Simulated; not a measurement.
# The band structure of CdSe by LDA, PBEsol and PBE

Cadmoselite (CdSe) in the hexagonal space group P6₃mc; a = 4.300 Å and c = 7.020 Å. The same cell and path were run with LDA, PBEsol and PBE. Each set has its zero at its own valence-band top.

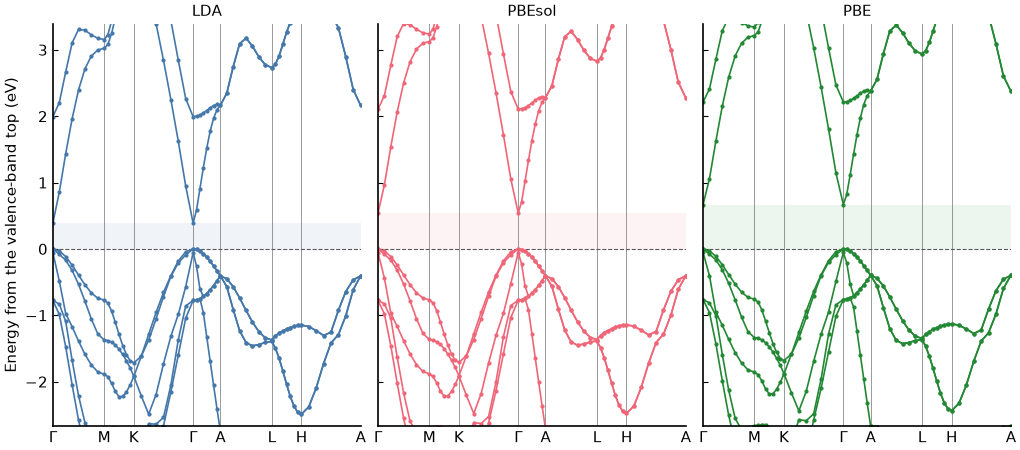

```
functional  gap on the path (eV)  smallest vertical gap (eV)  valence top  conduction bottom
       LDA                  0.39                        0.39            Γ                  Γ
    PBEsol                  0.54                        0.54            Γ                  Γ
       PBE                  0.67                        0.67            Γ                  Γ
```

PBE gives the widest gap on this path, 0.67 eV, and LDA the narrowest, 0.39 eV: 0.28 eV apart. Both band edges stay at the same points. The run leaves out spin–orbit coupling, which splits some of these bands by up to a few tenths of an eV.

Unless a measurement is named, the values are calculated.

What the underlying runs cost (CdSe, 4 atoms, k-mesh 9×9×6, cutoff 420 eV), all on 4 threads of Arm Neoverse V2, shared host:

| run | level | dense mesh | wall time |
| --- | --- | --- | --- |
| relaxation of atoms | PBEsol | – | 23 s |
| SCF, dense-mesh levels and bands, from a saved state | PBEsol | 18×18×8 | 24 s |
| SCF | LDA | – | 6.5 s |
| SCF, dense-mesh levels and bands, from a saved state | LDA | 18×18×8 | 24 s |
| SCF | PBE | – | 6.2 s |
| SCF, dense-mesh levels and bands, from a saved state | PBE | 18×18×8 | 24 s |
